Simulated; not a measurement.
# WHO (sextet): PBE, BLYP, r2SCAN, B97M-V, PBE0, B3LYP over vertical spin and charge gaps, def2-QZVPP

How well do these functionals follow the top wave-function level for WHO (sextet) over vertical spin and charge gaps?

Method: def2-QZVPP, all electrons in the functionals; program: unnamed code, Gaussian basis.

To be run: PBE, BLYP, r2SCAN, B97M-V, PBE0, B3LYP, at charge 0, sextet; charge 0, quartet; charge 0, octet; charge 1, quintet; charge 1, septet.

**1. The geometry**

The geometry is a PBE0/def2-TZVP stationary point (not a proven minimum). No spin-orbit coupling is included. Elements past krypton take def2 core potentials.

3 atoms, charge 0, spin multiplicity 6.

Atoms are counted from 1 here; the program's logs count them from 0.

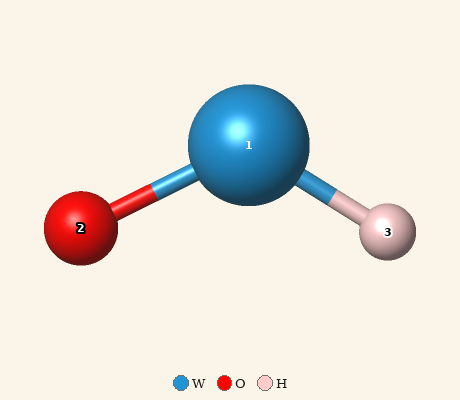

The geometry (tungsten blue, oxygen red, hydrogen pink); atoms are numbered from 1 in the order of the file.

No dispersion term is added; B97M-V holds VV10 nonlocal correlation. B3LYP takes the VWN-RPA correlation.

The geometry shown and the zero of energy belong to the point charge 0, sextet. The yardstick, UCCSD(T), and other wave-function levels (R restricted, U unrestricted, valence and pair active spaces) come from earlier runs.

**2. PBE, charge 0, sextet**

File in.yaml:

```yaml
crystal:
  periodic: [false, false, false]
  atoms:
    - {symbol: W, position_ang: [0.000000, -0.016260, 0.151778]}
    - {symbol: O, position_ang: [0.000000, 0.098866, -1.815880]}
    - {symbol: H, position_ang: [0.000000, 1.396412, 1.141010]}
basis:
  gaussian: {orbitals: "def2-QZVPP.json"}
magnetization: {spin_polarized: true, initial_magnetization: 5}
hamiltonian: {xc: {name: PBE}}
output: {orbitals: {seedname: orbitals}}
```

Started as:

```sh
dft run in.yaml --threads 2 --pin off --events-out ev --progress --plain --max-ram 24576MiB --backend cuda --devices 0, --max-vram 18GiB
```

The log of the run, shortened:

```text
Functional definition: PBE
  name "PBE"
  cite "Perdew, Burke & Ernzerhof, Phys. Rev. Lett. 77, 3865 (1996) doi:10.1103/PhysRevLett.77.3865"
  parent pbe
[...]
663 factors; their error is unknown
[...]
mean field -3883.98946368 eV, -142.7339801278 hartree, gradient 2.7e-6 eV, S^2 8.757152; 15 other end points of the search recorded, 0 dependent functions left out
reference -3883.98951249 eV, -142.7339819214 hartree; 14, 9 occupied and 154, 159 virtual orbitals, 663 factors
Total energy: -3883.98951249 eV, -142.7339819214 hartree
```

Wall time 5 s (1 × H100 (card shared with other runs) with 2 threads of AMD EPYC 7R13, shared host); peak host memory 0.81 GiB.

From the report: ⟨S²⟩ of the determinant 8.757 (pure sextet: 8.75).

**3. PBE, charge 0, quartet**

in.yaml: that of step 2 with these lines changed.

```diff
@@ -8,3 +8,3 @@
   gaussian: {orbitals: "def2-QZVPP.json"}
-magnetization: {spin_polarized: true, initial_magnetization: 5}
+magnetization: {spin_polarized: true, initial_magnetization: 3}
 hamiltonian: {xc: {name: PBE}}
```

Launched as before.

The log of the run, shortened:

```text
Functional definition: PBE
  name "PBE"
  cite "Perdew, Burke & Ernzerhof, Phys. Rev. Lett. 77, 3865 (1996) doi:10.1103/PhysRevLett.77.3865"
  parent pbe
[...]
663 factors; their error is unknown
[...]
mean field -3886.42159349 eV, -142.8233592495 hartree, gradient 2.8e-5 eV, S^2 3.835627; 6 other end points of the search recorded, 0 dependent functions left out
reference -3886.42163858 eV, -142.8233609067 hartree; 13, 10 occupied and 155, 158 virtual orbitals, 663 factors
Total energy: -3886.42163858 eV, -142.8233609067 hartree
```

Wall time 3.7 s (1 × H100 (card shared with other runs) with 2 threads of AMD EPYC 7R13, shared host); peak host memory 0.8 GiB.

From the report: ⟨S²⟩ of the determinant 3.836 (pure quartet: 3.75).

From charge 0, sextet: -234.7 kJ/mol.

**4. PBE, charge 0, octet**

in.yaml: that of step 3 with these lines changed.

```diff
@@ -8,3 +8,3 @@
   gaussian: {orbitals: "def2-QZVPP.json"}
-magnetization: {spin_polarized: true, initial_magnetization: 3}
+magnetization: {spin_polarized: true, initial_magnetization: 7}
 hamiltonian: {xc: {name: PBE}}
```

The command is unchanged.

The log of the run, shortened:

```text
Functional definition: PBE
  name "PBE"
  cite "Perdew, Burke & Ernzerhof, Phys. Rev. Lett. 77, 3865 (1996) doi:10.1103/PhysRevLett.77.3865"
  parent pbe
[...]
663 factors; their error is unknown
[...]
mean field -3879.67094721 eV, -142.5752775744 hartree, gradient 3.8e-6 eV, S^2 15.754626; 10 other end points of the search recorded, 0 dependent functions left out
reference -3879.67100005 eV, -142.5752795162 hartree; 15, 8 occupied and 153, 160 virtual orbitals, 663 factors
Total energy: -3879.67100005 eV, -142.5752795162 hartree
```

Wall time 8.5 s (1 × H100 (card shared with other runs) with 2 threads of AMD EPYC 7R13, shared host); peak host memory 0.8 GiB.

From the report: ⟨S²⟩ of the determinant 15.755 (pure octet: 15.75).

From charge 0, sextet: +416.7 kJ/mol.

**5. PBE, charge 1, quintet**

in.yaml: that of step 4 with these lines changed.

```diff
@@ -8,3 +8,4 @@
   gaussian: {orbitals: "def2-QZVPP.json"}
-magnetization: {spin_polarized: true, initial_magnetization: 7}
+total_charge: 1
+magnetization: {spin_polarized: true, initial_magnetization: 4}
 hamiltonian: {xc: {name: PBE}}
```

Launched as before.

The log of the run, shortened:

```text
Functional definition: PBE
  name "PBE"
  cite "Perdew, Burke & Ernzerhof, Phys. Rev. Lett. 77, 3865 (1996) doi:10.1103/PhysRevLett.77.3865"
  parent pbe
[...]
663 factors; their error is unknown
[...]
mean field -3876.04213115 eV, -142.4419210439 hartree, gradient 6.6e-6 eV, S^2 6.013148; 14 other end points of the search recorded, 0 dependent functions left out
reference -3876.04216735 eV, -142.4419223745 hartree; 13, 9 occupied and 155, 159 virtual orbitals, 663 factors
Total energy: -3876.04216735 eV, -142.4419223745 hartree
```

It took 9.5 s on 1 × H100 (card shared with other runs) with 2 threads of AMD EPYC 7R13, shared host; peak host memory 0.82 GiB.

From the report: ⟨S²⟩ of the determinant 6.013 (pure quintet: 6.00).

From charge 0, sextet: +766.8 kJ/mol.

**6. PBE, charge 1, septet**

in.yaml: that of step 5 with these lines changed.

```diff
@@ -9,3 +9,3 @@
 total_charge: 1
-magnetization: {spin_polarized: true, initial_magnetization: 4}
+magnetization: {spin_polarized: true, initial_magnetization: 6}
 hamiltonian: {xc: {name: PBE}}
```

Launched as before.

The log of the run, shortened:

```text
Functional definition: PBE
  name "PBE"
  cite "Perdew, Burke & Ernzerhof, Phys. Rev. Lett. 77, 3865 (1996) doi:10.1103/PhysRevLett.77.3865"
  parent pbe
[...]
663 factors; their error is unknown
[...]
mean field -3873.18632846 eV, -142.3369722310 hartree, gradient 3.1e-6 eV, S^2 12.006070; 12 other end points of the search recorded, 0 dependent functions left out
reference -3873.18636763 eV, -142.3369736702 hartree; 14, 8 occupied and 154, 160 virtual orbitals, 663 factors
Total energy: -3873.18636763 eV, -142.3369736702 hartree
```

Run time: 4.8 s. Hardware: 1 × H100 (card shared with other runs) with 2 threads of AMD EPYC 7R13, shared host; peak host memory 0.8 GiB.

From the report: ⟨S²⟩ of the determinant 12.006 (pure septet: 12.00).

From charge 0, sextet: +1042.3 kJ/mol.

**7. BLYP, charge 0, sextet**

File in.yaml:

```yaml
crystal:
  periodic: [false, false, false]
  atoms:
    - {symbol: W, position_ang: [0.000000, -0.016260, 0.151778]}
    - {symbol: O, position_ang: [0.000000, 0.098866, -1.815880]}
    - {symbol: H, position_ang: [0.000000, 1.396412, 1.141010]}
basis:
  gaussian: {orbitals: "def2-QZVPP.json"}
magnetization: {spin_polarized: true, initial_magnetization: 5}
hamiltonian: {xc: {name: BLYP}}
```

The command is unchanged.

The log of the run, shortened:

```text
Functional definition: BLYP
  name "BLYP"
  cite "Becke, Phys. Rev. A 38, 3098 (1988) doi:10.1103/PhysRevA.38.3098"
  cite "Lee, Yang & Parr, Phys. Rev. B 37, 785 (1988) doi:10.1103/PhysRevB.37.785"
[...]
663 factors; their error is unknown
[...]
mean field -3884.52279076 eV, -142.7535795363 hartree, gradient 4.1e-6 eV, S^2 8.754830; 13 other end points of the search recorded, 0 dependent functions left out
reference -3884.52308077 eV, -142.7535901939 hartree; 14, 9 occupied and 154, 159 virtual orbitals, 663 factors
Total energy: -3884.52308077 eV, -142.7535901939 hartree
```

Wall time 5.5 s (1 × H100 (card shared with other runs) with 2 threads of AMD EPYC 7R13, shared host); peak host memory 0.81 GiB.

From the report: ⟨S²⟩ of the determinant 8.755 (pure sextet: 8.75).

**8. BLYP, charge 0, quartet**

in.yaml: that of step 7 with these lines changed.

```diff
@@ -8,3 +8,3 @@
   gaussian: {orbitals: "def2-QZVPP.json"}
-magnetization: {spin_polarized: true, initial_magnetization: 5}
+magnetization: {spin_polarized: true, initial_magnetization: 3}
 hamiltonian: {xc: {name: BLYP}}
```

The command is unchanged.

The log of the run, shortened:

```text
Functional definition: BLYP
  name "BLYP"
  cite "Becke, Phys. Rev. A 38, 3098 (1988) doi:10.1103/PhysRevA.38.3098"
  cite "Lee, Yang & Parr, Phys. Rev. B 37, 785 (1988) doi:10.1103/PhysRevB.37.785"
[...]
663 factors; their error is unknown
[...]
mean field -3887.07367157 eV, -142.8473226769 hartree, gradient 1.2e-5 eV, S^2 3.800881; 6 other end points of the search recorded, 0 dependent functions left out
reference -3887.07395766 eV, -142.8473331906 hartree; 13, 10 occupied and 155, 158 virtual orbitals, 663 factors
Total energy: -3887.07395766 eV, -142.8473331906 hartree
```

Wall time 6 s (1 × H100 (card shared with other runs) with 2 threads of AMD EPYC 7R13, shared host); peak host memory 0.8 GiB.

From the report: ⟨S²⟩ of the determinant 3.801 (pure quartet: 3.75).

From charge 0, sextet: -246.1 kJ/mol.

**9. BLYP, charge 0, octet**

in.yaml: that of step 8 with these lines changed.

```diff
@@ -8,3 +8,3 @@
   gaussian: {orbitals: "def2-QZVPP.json"}
-magnetization: {spin_polarized: true, initial_magnetization: 3}
+magnetization: {spin_polarized: true, initial_magnetization: 7}
 hamiltonian: {xc: {name: BLYP}}
```

Launched as before.

The log of the run, shortened:

```text
Functional definition: BLYP
  name "BLYP"
  cite "Becke, Phys. Rev. A 38, 3098 (1988) doi:10.1103/PhysRevA.38.3098"
  cite "Lee, Yang & Parr, Phys. Rev. B 37, 785 (1988) doi:10.1103/PhysRevB.37.785"
[...]
663 factors; their error is unknown
[...]
mean field -3879.96323879 eV, -142.5860190920 hartree, gradient 6.8e-6 eV, S^2 15.755314; 10 other end points of the search recorded, 0 dependent functions left out
reference -3879.96352719 eV, -142.5860296906 hartree; 15, 8 occupied and 153, 160 virtual orbitals, 663 factors
Total energy: -3879.96352719 eV, -142.5860296906 hartree
```

Wall time 15 s (1 × H100 (card shared with other runs) with 2 threads of AMD EPYC 7R13, shared host); peak host memory 0.81 GiB.

From the report: ⟨S²⟩ of the determinant 15.755 (pure octet: 15.75).

From charge 0, sextet: +439.9 kJ/mol.

**10. BLYP, charge 1, quintet**

in.yaml: that of step 9 with these lines changed.

```diff
@@ -8,3 +8,4 @@
   gaussian: {orbitals: "def2-QZVPP.json"}
-magnetization: {spin_polarized: true, initial_magnetization: 7}
+total_charge: 1
+magnetization: {spin_polarized: true, initial_magnetization: 4}
 hamiltonian: {xc: {name: BLYP}}
```

The command is unchanged.

The log of the run, shortened:

```text
Functional definition: BLYP
  name "BLYP"
  cite "Becke, Phys. Rev. A 38, 3098 (1988) doi:10.1103/PhysRevA.38.3098"
  cite "Lee, Yang & Parr, Phys. Rev. B 37, 785 (1988) doi:10.1103/PhysRevB.37.785"
[...]
663 factors; their error is unknown
[...]
mean field -3876.78083431 eV, -142.4690678846 hartree, gradient 9.1e-6 eV, S^2 6.006165; 15 other end points of the search recorded, 0 dependent functions left out
reference -3876.78109901 eV, -142.4690776119 hartree; 13, 9 occupied and 155, 159 virtual orbitals, 663 factors
Total energy: -3876.78109901 eV, -142.4690776119 hartree
```

Wall time 9 s (1 × H100 (card shared with other runs) with 2 threads of AMD EPYC 7R13, shared host); peak host memory 0.81 GiB.

From the report: ⟨S²⟩ of the determinant 6.006 (pure quintet: 6.00).

From charge 0, sextet: +747.0 kJ/mol.

**11. BLYP, charge 1, septet**

in.yaml: that of step 10 with these lines changed.

```diff
@@ -9,3 +9,3 @@
 total_charge: 1
-magnetization: {spin_polarized: true, initial_magnetization: 4}
+magnetization: {spin_polarized: true, initial_magnetization: 6}
 hamiltonian: {xc: {name: BLYP}}
```

The command is unchanged.

The log of the run, shortened:

```text
Functional definition: BLYP
  name "BLYP"
  cite "Becke, Phys. Rev. A 38, 3098 (1988) doi:10.1103/PhysRevA.38.3098"
  cite "Lee, Yang & Parr, Phys. Rev. B 37, 785 (1988) doi:10.1103/PhysRevB.37.785"
[...]
663 factors; their error is unknown
[...]
mean field -3873.72893580 eV, -142.3569126828 hartree, gradient 8.5e-6 eV, S^2 12.006413; 11 other end points of the search recorded, 0 dependent functions left out
reference -3873.72920138 eV, -142.3569224427 hartree; 14, 8 occupied and 154, 160 virtual orbitals, 663 factors
Total energy: -3873.72920138 eV, -142.3569224427 hartree
```

Wall time 8 s (1 × H100 (card shared with other runs) with 2 threads of AMD EPYC 7R13, shared host); peak host memory 0.81 GiB.

From the report: ⟨S²⟩ of the determinant 12.006 (pure septet: 12.00).

From charge 0, sextet: +1041.5 kJ/mol.

**12. r2SCAN, charge 0, sextet**

in.yaml: that of step 11 with these lines changed.

```diff
@@ -8,4 +8,3 @@
   gaussian: {orbitals: "def2-QZVPP.json"}
-total_charge: 1
-magnetization: {spin_polarized: true, initial_magnetization: 6}
-hamiltonian: {xc: {name: BLYP}}
+magnetization: {spin_polarized: true, initial_magnetization: 5}
+hamiltonian: {xc: {name: r2SCAN}}
```

The command is unchanged.

The log of the run, shortened:

```text
Functional definition: r2SCAN
  name "r2SCAN"
  cite "Furness, Kaplan, Ning, Perdew & Sun, J. Phys. Chem. Lett. 11, 8208 (2020) doi:10.1021/acs.jpclett.0c02405"
  cite "Furness, Kaplan, Ning, Perdew & Sun, J. Phys. Chem. Lett. 11, 9248 (2020) doi:10.1021/acs.jpclett.0c03077"
  parent r2scan
[...]
663 factors; their error is unknown
[...]
mean field -3885.37083143 eV, -142.7847444563 hartree, gradient 6.9e-6 eV, S^2 8.767862; 11 other end points of the search recorded, 0 dependent functions left out
reference -3885.37085031 eV, -142.7847451498 hartree; 14, 9 occupied and 154, 159 virtual orbitals, 663 factors
Total energy: -3885.37085031 eV, -142.7847451498 hartree
```

It took 11 s on 1 × H100 (card shared with other runs) with 2 threads of AMD EPYC 7R13, shared host; peak host memory 0.85 GiB.

From the report: ⟨S²⟩ of the determinant 8.768 (pure sextet: 8.75).

**13. r2SCAN, charge 0, quartet**

in.yaml: that of step 12 with these lines changed.

```diff
@@ -8,3 +8,3 @@
   gaussian: {orbitals: "def2-QZVPP.json"}
-magnetization: {spin_polarized: true, initial_magnetization: 5}
+magnetization: {spin_polarized: true, initial_magnetization: 3}
 hamiltonian: {xc: {name: r2SCAN}}
```

Launched as before.

The log of the run, shortened:

```text
Functional definition: r2SCAN
  name "r2SCAN"
  cite "Furness, Kaplan, Ning, Perdew & Sun, J. Phys. Chem. Lett. 11, 8208 (2020) doi:10.1021/acs.jpclett.0c02405"
  cite "Furness, Kaplan, Ning, Perdew & Sun, J. Phys. Chem. Lett. 11, 9248 (2020) doi:10.1021/acs.jpclett.0c03077"
  parent r2scan
[...]
663 factors; their error is unknown
[...]
mean field -3887.38933124 eV, -142.8589229558 hartree, gradient 1.5e-5 eV, S^2 3.927721; 4 other end points of the search recorded, 0 dependent functions left out
reference -3887.38934911 eV, -142.8589236125 hartree; 13, 10 occupied and 155, 158 virtual orbitals, 663 factors
Total energy: -3887.38934911 eV, -142.8589236125 hartree
```

It took 4.9 s on 1 × H100 (card shared with other runs) with 2 threads of AMD EPYC 7R13, shared host; peak host memory 0.84 GiB.

From the report: ⟨S²⟩ of the determinant 3.928 (pure quartet: 3.75).

From charge 0, sextet: -194.8 kJ/mol.

**14. r2SCAN, charge 0, octet**

in.yaml: that of step 13 with these lines changed.

```diff
@@ -8,3 +8,3 @@
   gaussian: {orbitals: "def2-QZVPP.json"}
-magnetization: {spin_polarized: true, initial_magnetization: 3}
+magnetization: {spin_polarized: true, initial_magnetization: 7}
 hamiltonian: {xc: {name: r2SCAN}}
```

The command is unchanged.

The log of the run, shortened:

```text
Functional definition: r2SCAN
  name "r2SCAN"
  cite "Furness, Kaplan, Ning, Perdew & Sun, J. Phys. Chem. Lett. 11, 8208 (2020) doi:10.1021/acs.jpclett.0c02405"
  cite "Furness, Kaplan, Ning, Perdew & Sun, J. Phys. Chem. Lett. 11, 9248 (2020) doi:10.1021/acs.jpclett.0c03077"
  parent r2scan
[...]
663 factors; their error is unknown
[...]
mean field -3881.13506860 eV, -142.6290830430 hartree, gradient 4.6e-6 eV, S^2 15.759191; 9 other end points of the search recorded, 0 dependent functions left out
reference -3881.13509101 eV, -142.6290838669 hartree; 15, 8 occupied and 153, 160 virtual orbitals, 663 factors
Total energy: -3881.13509101 eV, -142.6290838669 hartree
```

Wall time 7 s (1 × H100 (card shared with other runs) with 2 threads of AMD EPYC 7R13, shared host); peak host memory 0.85 GiB.

From the report: ⟨S²⟩ of the determinant 15.759 (pure octet: 15.75).

From charge 0, sextet: +408.7 kJ/mol.

**15. r2SCAN, charge 1, quintet**

in.yaml: that of step 14 with these lines changed.

```diff
@@ -8,3 +8,4 @@
   gaussian: {orbitals: "def2-QZVPP.json"}
-magnetization: {spin_polarized: true, initial_magnetization: 7}
+total_charge: 1
+magnetization: {spin_polarized: true, initial_magnetization: 4}
 hamiltonian: {xc: {name: r2SCAN}}
```

The command is unchanged.

The log of the run, shortened:

```text
Functional definition: r2SCAN
  name "r2SCAN"
  cite "Furness, Kaplan, Ning, Perdew & Sun, J. Phys. Chem. Lett. 11, 8208 (2020) doi:10.1021/acs.jpclett.0c02405"
  cite "Furness, Kaplan, Ning, Perdew & Sun, J. Phys. Chem. Lett. 11, 9248 (2020) doi:10.1021/acs.jpclett.0c03077"
  parent r2scan
[...]
663 factors; their error is unknown
[...]
mean field -3877.26184462 eV, -142.4867446873 hartree, gradient 1.3e-5 eV, S^2 6.016367; 13 other end points of the search recorded, 0 dependent functions left out
reference -3877.26185635 eV, -142.4867451185 hartree; 13, 9 occupied and 155, 159 virtual orbitals, 663 factors
Total energy: -3877.26185635 eV, -142.4867451185 hartree
```

Wall time 10 s (1 × H100 (card shared with other runs) with 2 threads of AMD EPYC 7R13, shared host); peak host memory 0.86 GiB.

From the report: ⟨S²⟩ of the determinant 6.016 (pure quintet: 6.00).

From charge 0, sextet: +782.4 kJ/mol.

**16. r2SCAN, charge 1, septet**

in.yaml: that of step 15 with these lines changed.

```diff
@@ -9,3 +9,3 @@
 total_charge: 1
-magnetization: {spin_polarized: true, initial_magnetization: 4}
+magnetization: {spin_polarized: true, initial_magnetization: 6}
 hamiltonian: {xc: {name: r2SCAN}}
```

Same command.

The log of the run, shortened:

```text
Functional definition: r2SCAN
  name "r2SCAN"
  cite "Furness, Kaplan, Ning, Perdew & Sun, J. Phys. Chem. Lett. 11, 8208 (2020) doi:10.1021/acs.jpclett.0c02405"
  cite "Furness, Kaplan, Ning, Perdew & Sun, J. Phys. Chem. Lett. 11, 9248 (2020) doi:10.1021/acs.jpclett.0c03077"
  parent r2scan
[...]
663 factors; their error is unknown
[...]
mean field -3874.62620879 eV, -142.3898868571 hartree, gradient 6.0e-6 eV, S^2 12.013630; 5 other end points of the search recorded, 0 dependent functions left out
reference -3874.62622084 eV, -142.3898872999 hartree; 14, 8 occupied and 154, 160 virtual orbitals, 663 factors
Total energy: -3874.62622084 eV, -142.3898872999 hartree
```

It took 9 s on 1 × H100 (card shared with other runs) with 2 threads of AMD EPYC 7R13, shared host; peak host memory 0.83 GiB.

From the report: ⟨S²⟩ of the determinant 12.014 (pure septet: 12.00).

From charge 0, sextet: +1036.7 kJ/mol.

**17. B97M-V, charge 0, sextet**

in.yaml: that of step 16 with these lines changed.

```diff
@@ -8,4 +8,3 @@
   gaussian: {orbitals: "def2-QZVPP.json"}
-total_charge: 1
-magnetization: {spin_polarized: true, initial_magnetization: 6}
-hamiltonian: {xc: {name: r2SCAN}}
+magnetization: {spin_polarized: true, initial_magnetization: 5}
+hamiltonian: {xc: {name: B97M-V}}
```

The command is unchanged.

The log of the run, shortened:

```text
Functional definition: B97M-V
  name "B97M-V"
  cite "Mardirossian & Head-Gordon, J. Chem. Phys. 142, 074111 (2015) doi:10.1063/1.4907719"
  cite "Becke, J. Chem. Phys. 107, 8554 (1997) doi:10.1063/1.475007"
  cite "Vydrov & Van Voorhis, J. Chem. Phys. 133, 244103 (2010) doi:10.1063/1.3521275"
  # Of w^i u^j: cxij and so on, Table III.
[...]
  gx(w, u) = cx00 + cx01*u + cx02*u^2 + (cx10 + cx11*u)*w
[...]
  gos(w, u) = cos00 + cos01*u + cos03*u^3 + cos10*w + cos32*w^3*u^2
[...]
      + integral(e_c_pw_mod_opposite_spin*gos(b97_w_opposite, b97_u_opposite)) + vv10(b, c)
663 factors; their error is unknown
[...]
mean field -3884.50413057 eV, -142.7528937870 hartree, gradient 1.9e-6 eV, S^2 8.769906; 8 other end points of the search recorded, 0 dependent functions left out
reference -3884.50419988 eV, -142.7528963342 hartree; 14, 9 occupied and 154, 159 virtual orbitals, 663 factors
Total energy: -3884.50419988 eV, -142.7528963342 hartree
```

Wall time 22 s (1 × H100 (card shared with other runs) with 2 threads of AMD EPYC 7R13, shared host); peak host memory 0.94 GiB.

From the report: ⟨S²⟩ of the determinant 8.770 (pure sextet: 8.75).

**18. B97M-V, charge 0, quartet**

in.yaml: that of step 17 with these lines changed.

```diff
@@ -8,3 +8,3 @@
   gaussian: {orbitals: "def2-QZVPP.json"}
-magnetization: {spin_polarized: true, initial_magnetization: 5}
+magnetization: {spin_polarized: true, initial_magnetization: 3}
 hamiltonian: {xc: {name: B97M-V}}
```

Same command.

The log of the run, shortened:

```text
Functional definition: B97M-V
  name "B97M-V"
  cite "Mardirossian & Head-Gordon, J. Chem. Phys. 142, 074111 (2015) doi:10.1063/1.4907719"
  cite "Becke, J. Chem. Phys. 107, 8554 (1997) doi:10.1063/1.475007"
  cite "Vydrov & Van Voorhis, J. Chem. Phys. 133, 244103 (2010) doi:10.1063/1.3521275"
  # Of w^i u^j: cxij and so on, Table III.
[...]
  gx(w, u) = cx00 + cx01*u + cx02*u^2 + (cx10 + cx11*u)*w
[...]
  gos(w, u) = cos00 + cos01*u + cos03*u^3 + cos10*w + cos32*w^3*u^2
[...]
      + integral(e_c_pw_mod_opposite_spin*gos(b97_w_opposite, b97_u_opposite)) + vv10(b, c)
663 factors; their error is unknown
[...]
mean field -3886.50926840 eV, -142.8265812432 hartree, gradient 4.0e-5 eV, S^2 3.937067; 5 other end points of the search recorded, 0 dependent functions left out
reference -3886.50933416 eV, -142.8265836599 hartree; 13, 10 occupied and 155, 158 virtual orbitals, 663 factors
Total energy: -3886.50933416 eV, -142.8265836599 hartree
```

It took 6 s on 1 × H100 (card shared with other runs) with 2 threads of AMD EPYC 7R13, shared host; peak host memory 0.92 GiB.

From the report: ⟨S²⟩ of the determinant 3.937 (pure quartet: 3.75).

From charge 0, sextet: -193.5 kJ/mol.

(Continued in part 2 of 2.)
